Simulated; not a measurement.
# Moving the knobs of a GW run on InSe (R3m)

A base run on InSe (R3m), then changed inputs.

Main program and level: unnamed code; G0W0 on r2SCAN, plane waves, PAW.

## 1. The starting structure

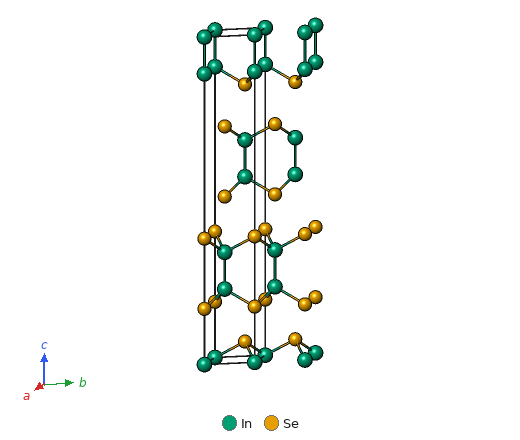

The starting structure, seen slightly off an axis (indium teal, selenium orange). 1×2×1 cells are drawn. This picture shows the conventional cell, with its axes. Bonds to atoms that aren't drawn are left out. Some periodic images of atoms are drawn too.

The cell and positions come from the Crystallography Open Database and are kept as given unless a step says otherwise. The default PAW set here is soft_2. Its files were made with PBE.

## 2. The base run: 4×4×4 mesh, 121 empty bands, screening to 60 eV

G0W0 replaces the xc potential by the self-energy, built once from these orbitals. Only a window of levels is corrected, while the sums run over the empty bands that the input names.

Input file input.yaml:

```yaml
crystal:
  lattice:
    - [2.0, 1.1547005384, 8.3166666667]
    - [-2.0, 1.1547005384, 8.3166666667]
    - [0.0, -2.3094010768, 8.3166666667]
  atoms:
    - { symbol: In, position: [0.0, 0.0, 0.0] }
    - { symbol: In, position: [0.1122, 0.1122, 0.1122] }
    - { symbol: Se, position: [0.6155, 0.6155, 0.6155] }
    - { symbol: Se, position: [0.83, 0.83, 0.83] }
kpoints:
  mp_grid: { grid: [4, 4, 4] }
hamiltonian:
  xc: r2scan
scf:
  occupations: { method: fixed }
gw:
  n_empty_bands: 121
  ecut_chi: 60
  qp_bands: [v2, c2]
  qp_kpoints: band_edges
  screening: { model: contour_deformation }
```

The run is started by

```bash
$ dft run input.yaml --threads 3 --pin off --max-ram 92160MiB --backend cuda --events-out ev --progress --plain --runs-dir out --devices 1 --max-vram 13GiB
```

Numbers of over 12 decimals in the logs are rounded to 6 here.

What it wrote:

```text
GPUs: using 1 of 1 available (devices: 1).
Engine: dft, x86_64-unknown-linux-gnu
Pseudopotentials: kind: paw
Pseudopotential: In, paw, valence charge 13, recommended cutoff 500 eV (meta_gga), In.paw
Pseudopotential: Se, paw, valence charge 16, recommended cutoff 500 eV (meta_gga), Se.paw
Functional definition: r2SCAN
  parameter k0 = 0.174
  parameter k1 = 0.065
  parameter a1 = 4.9479
  exchange = r2scan_x(k0 = k0, k1 = k1, a1 = a1)
  correlation = r2scan_c
device memory: the entry about to start is reckoned to put 3.8 GiB on a device that reports 59.3 GiB free (of which the cap on the GPU budget leaves the run 13.0 GiB)
GPU FFT provider: cuFFT
GPU libraries: cuBLAS 13.8.2, cuFFT 12.4.0, cuSOLVER 12.3.4
Crystal: 4 atoms, lattice volume = 115.239 Å³
Basis set: ecut = 500 eV, 2947 PW (Γ), exchange–correlation on 256×256×256 points (64 copies of the dense FFT grid, shifted against one another)
Bands: 35, of which v1, the nominal top of the filled ones, is band 29 counted from 1 (28 counted from 0)
Symmetry: 6 space group operations
Space group: R3m (ITA 160), of the structure as read, at distance tolerance 4.9e-5 Å
k-points: 13 of 64 (time reversal used)
Non-local potential: In, projectors of the file, l = 0: 2, l = 1: 2, l = 2: 2, l = 3: 2
Non-local potential: Se, projectors of the file, l = 0: 2, l = 1: 2, l = 2: 3, l = 3: 1
PAW form: soft (Blöchl's): semilocal exchange-correlation on the pseudo side does not see the compensation charge
PAW frozen core: In, regenerated for the run's functional (the file was generated under x = pbe(κ = 0.804, μ = 0.219515), c = pbe(β = 0.066725))
PAW frozen core: Se, regenerated for the run's functional (the file was generated under x = pbe(κ = 0.804, μ = 0.219515), c = pbe(β = 0.066725))
PAW one-centre angular grid: In, 590 points (default); XC on 289 of its mesh's 2783 points in the sphere
PAW one-centre angular grid: Se, 590 points (default); XC on 160 Gauss nodes
Initial density: superposition of atomic densities (neutral atoms: chi_scale 0, normalization atom), corrected by the library's trained network
Initial wavefunctions: pseudopotential atomic-orbital guess
GPU buffer pool allocated for 262144 grid points (all kernels)
GPU transforms: local potential and band sums: pruned to the plane-wave sphere, on 64×64×64
Functional: x = r2scan, c = r2scan; τ floored in thin density (d = 2e-4 eV/Å³)
SCF iter   1: F=—  HF=-22182.504228 eV  |F-HF|=—  |Δ(HF+E_count)|=         —  Δρ=6.27e-3  dr2=3.95e-2  dr2_τ=1.63e-2  ethr=1.77e-3  ⟨swp⟩=5.0  Hψ=1632  notcnv=0  defer=52
preconditioner: auto → Resta (q_TF=auto, 2.433 Å⁻¹)  ε∞=3.1  [insulator: Δε(μ)=0.797 eV  Ē_g=14.831 eV  n_scr=30 (ndim 8)  ℏωp=21.3 eV  f_vac=0.077  ε∞_Penn≈3.1]
[...]
E_ewald      = -5408.437302
  E_core_change = -1.598449  (= ΣΔE_core)
  E_smearing   = -0.000000  (= −TS)
  E_closure    = 0.000000  (closes the sum)
  Σ components = -22182.516963   (vs F -22182.516963, Δ=0.00e0)
--- Band table (eV; the first three rows and the last of 13) ---
  k-point 0: bands = [... 25 lower, 5.8676, 5.8676, 5.9996, 5.9996, 9.4032, 9.8540, 11.9696, 11.9696, ... 2 higher]
  k-point 1: bands = [... 25 lower, 5.2185, 5.2604, 5.4498, 6.1994, 9.5778, 9.7996, 11.6964, 11.9465, ... 2 higher]
  k-point 2: bands = [... 25 lower, 4.7734, 4.8005, 4.9602, 5.5381, 8.6967, 9.5902, 11.2931, 11.6532, ... 2 higher]
  k-point 12: bands = [... 25 lower, 5.7957, 6.0794, 6.0794, 7.2987, 8.1124, 9.9053, 11.8729, 11.8729, ... 2 higher]
--- G₀W₀: contour deformation, 7 samples at zero and on the imaginary axis and 1 off it, 64 q-points, 121 empty bands' worth ---
  eigenvalues of the whole cell's RPA ε∞ on this k-mesh (on a slab, of 1 + 4πα/V) = 8.1559, 8.1559, 12.3042; static W/v taken at q = 0 is 0.127273
  bands read: the sum over 150 bands ends inside a degenerate multiplet in 1 slot, whose members it reads at an even weight; the widest, k=12: bands 150 to 151 (counted from 1) at 1/2 each
  gw.qp_kpoints: band_edges: 8 of 13 stored k-points solved, in 1 pass; an edge of the gap read off the rows below is read off those points alone
    valence top: of the k-points left out ik 8 came nearest to being solved in a further pass, in band 29 (counted from 1, as in the quasiparticle table): it holds the edge there only if its correction is more favourable than any solved in that band by at least 0.796 eV; those differ by 0.205 eV
    conduction bottom: of the k-points left out ik 7 came nearest to being solved in a further pass, in band 30 (counted from 1, as in the quasiparticle table): it holds the edge there only if its correction is more favourable than any solved in that band by at least 0.602 eV; those differ by 0.304 eV
  `?` marks the rows in doubt; gw_qp.tsv's column doubts and the gw_qp event give each row's grounds
    ik  band        ε_KS         Σx   Σc(E_QP)       V_xc       Z   E_QP_lin       E_QP  E_QP is
     2    28      4.9602   -17.2612     2.3173   -14.8125  0.7527     4.8284     4.8288  root
     2    29      5.5381   -15.6663     1.7548   -13.7344  0.7640     5.3604     5.3611  root
     2    30      8.6967    -7.7650    -3.1673   -11.2166  0.7994     8.9824     8.9809  root
     2    31      9.5902    -9.6654    -3.5063   -13.7165  0.7829    10.1469    10.1350  root
     3    28      5.5541   -17.8869     2.2009   -15.6151  0.7605     5.4832     5.4834  root
     3    29      6.4359   -16.0662     1.5515   -14.4032  0.7722     6.3241     6.3243  root
     3    30      9.3994    -9.3632    -3.3775   -13.2453  0.7918     9.9115     9.9041  root
     3    31      9.7898    -8.0911    -3.5304   -12.0357  0.7885    10.2088    10.2039  root
[...]
11    31     10.1893   -10.4476    -3.5618   -14.6529  0.7769    10.8557    10.8328  root ?
    12    28      6.0794   -18.3155     2.1175   -16.1868  0.7652     6.0682     6.0682  root
    12    29      7.2987   -16.3246     1.1969   -15.1216  0.7803     7.2926     7.2926  root
    12    30      8.1124   -10.2526    -2.9996   -13.7012  0.8006     8.5654     8.5614  root
    12    31      9.9053    -8.0969    -3.7515   -12.2493  0.7926    10.3106    10.3061  root
[key lines of the parts left out:]
SCF converged after 7 iterations
Free energy (F): -22182.516963 eV
Fermi energy:    7.298662 eV
```

Run time: 23 s. Hardware: 1 × NVIDIA H100 80GB HBM3 (shared by 6 runs) with 3 threads of AMD EPYC 7R13 (Zen 3), shared host; peak memory 1.9 GiB.

The column dr2 measures how far the density is from self-consistency, as an energy; F and HF (Harris–Foulkes) agree once it is small.

Numbers from this step:

* bands summed: 150
* RPA ε∞ on this mesh (eigenvalues): 8.156, 8.156, 12.30
* plane waves in the screening matrix: 137
* q-points in the mesh: 64
* G0W0 gap on the mesh: 1.269 eV
* k of the valence top: -0.5, -0.5, -0.5
* k of the conduction bottom: -0.5, -0.5, -0.5
* starting gap on the mesh: 0.8137 eV
* Z at the valence top: 0.7803
* Z at the conduction bottom: 0.8006
* least direct G0W0 gap on the computed points: 1.269 eV

The gap on the mesh goes from 0.81 eV to 1.27 eV, a correction of +0.46 eV. Between the two edge states, bare exchange in place of the xc potential would open the gap by 4.65 eV, and correlation takes back 4.20 eV.

## 3. Variant: fewer bands

Edit input.yaml of step 2 so:

```diff
@@ -17,3 +17,3 @@
 gw:
-  n_empty_bands: 121
+  n_empty_bands: 87
   ecut_chi: 60
```

What it wrote:

```text
GPUs: using 1 of 1 available (devices: 1).
[...]
GPU FFT provider: cuFFT
GPU libraries: cuBLAS 13.8.2, cuFFT 12.4.0, cuSOLVER 12.3.4
Crystal: 4 atoms, lattice volume = 115.239 Å³
Basis set: ecut = 500 eV, 2947 PW (Γ), exchange–correlation on 256×256×256 points (64 copies of the dense FFT grid, shifted against one another)
Bands: 35, of which v1, the nominal top of the filled ones, is band 29 counted from 1 (28 counted from 0)
[... 1 set-up line as in the run before ...]
[...]
k-points: 13 of 64 (time reversal used)
[...]
GPU buffer pool allocated for 262144 grid points (all kernels)
[...]
SCF iter   1: F=—  HF=-22182.504228 eV  |F-HF|=—  |Δ(HF+E_count)|=         —  Δρ=6.27e-3  dr2=3.95e-2  dr2_τ=1.63e-2  ethr=1.77e-3  ⟨swp⟩=5.0  Hψ=1632  notcnv=0  defer=52
[...]
SCF iter   7: F=-22182.516963 eV  HF=-22182.516963 eV  |F-HF|=1.94e-8  |Δ(HF+E_count)|=   2.27e-7  Δρ=4.98e-6  dr2=3.98e-8  dr2_τ=2.19e-9  ethr=1.72e-10  ⟨swp⟩=9.6  Hψ=1767  notcnv=0
SCF 1 converged in 7 iterations: F = -22182.516963 eV  dr2 = 3.98e-8
[...]
NSCF: frozen V_eff on 13 k-points
[...]
G₀W₀ screening: q 1/13
[... further progress lines ...]
[...]
SCF converged after 7 iterations
Free energy (F): -22182.516963 eV
[...]
Internal energy: -22182.516963 eV  (E = F + TS)
E sigma→0 (E₀):  -22182.516963 eV
Fermi energy:    7.298662 eV
[...]
--- Band table (eV; the first three rows and the last of 13) ---
  k-point 0: bands = [... 25 lower, 5.8676, 5.8676, 5.9996, 5.9996, 9.4032, 9.8540, 11.9696, 11.9696, ... 2 higher]
  k-point 1: bands = [... 25 lower, 5.2185, 5.2604, 5.4498, 6.1994, 9.5778, 9.7996, 11.6964, 11.9465, ... 2 higher]
  k-point 2: bands = [... 25 lower, 4.7734, 4.8005, 4.9602, 5.5381, 8.6967, 9.5902, 11.2931, 11.6532, ... 2 higher]
  k-point 12: bands = [... 25 lower, 5.7957, 6.0794, 6.0794, 7.2987, 8.1124, 9.9053, 11.8729, 11.8729, ... 2 higher]
[...]
2    28      4.9602   -17.2612     2.4096   -14.8125  0.7528     4.9211     4.9212  root
     2    29      5.5381   -15.6663     1.8463   -13.7344  0.7639     5.4524     5.4526  root
     2    30      8.6967    -7.7650    -3.0732   -11.2166  0.7995     9.0781     9.0750  root
     2    31      9.5902    -9.6654    -3.3929   -13.7165  0.7831    10.2749    10.2484  root ?
     3    28      5.5541   -17.8869     2.2976   -15.6151  0.7607     5.5800     5.5800  root
     3    29      6.4359   -16.0662     1.6470   -14.4032  0.7722     6.4199     6.4199  root
     3    30      9.3994    -9.3632    -3.2625   -13.2453  0.7920    10.0356    10.0189  root
     3    31      9.7898    -8.0911    -3.4247   -12.0357  0.7886    10.3192    10.3096  root
     5    28      5.3666   -17.1630     2.3648   -14.7832  0.7479     5.3515     5.3515  root
[...]
5    31     10.0015    -9.5221    -3.3540   -13.5153  0.7808    10.6632    10.6407  root ?
[...]
10    30      9.5561   -10.3036    -3.2978   -14.3008  0.7866    10.2899    10.2555  root ?
[...]
11    31     10.1893   -10.4476    -3.2640   -14.6529  0.7770    10.9908    11.1306  root ?
    12    28      6.0794   -18.3155     2.2178   -16.1868  0.7654     6.1684     6.1686  root
    12    29      7.2987   -16.3246     1.2969   -15.1216  0.7805     7.3924     7.3926  root
    12    30      8.1124   -10.2526    -2.8815   -13.7012  0.8007     8.6891     8.6795  root
    12    31      9.9053    -8.0969    -3.6372   -12.2493  0.7929    10.4297    10.4205  root
```

The job ended after 25 s (1 × NVIDIA H100 80GB HBM3 (shared by 6 runs) with 3 threads; peak memory 1.9 GiB).

Against the base:

| setting | base | variant |
| --- | --- | --- |
| empty bands | 121 | 87 |

| quantity | variant | base |
| --- | --- | --- |
| starting gap on the mesh | 0.814 | 0.814 |
| G0W0 gap on the mesh | 1.287 | 1.269 |
| least direct G0W0 gap on the computed points | 1.287 | 1.269 |
| Z at the valence top | 0.780 | 0.780 |
| Z at the conduction bottom | 0.801 | 0.801 |

## 4. Results

* base: 1.27 eV, 23 s
* fewer bands: 1.29 eV, 25 s

**Reading.** Fewer bands: the gap moves by +0.02 eV; such settings are too crude to quote. All runs here use a coarse mesh and modest cutoffs; they test settings and are not final values. The many-body steps are scalar-relativistic: spin-orbit coupling is not in them.

[Paths, hosts, dates, memory and timing lines, banners, echoed tables and standing remarks are left out of the program output.]

[Logs are printed without paths, hosts, clocks, repeated set-up lines and the standing remarks that a program may print on its own settings, such as how far it seeks lower states.]

[Runs of the session that timed out or met a known fault of the program may be left out.]

[Cells called generated may have been cut or substituted from an entry of the Crystallography Open Database or the Materials Project.]

[Hosts, paths, dates, database ids (printed as entryN), source tags and the programs' standing remarks are cut or masked in the printed files.]
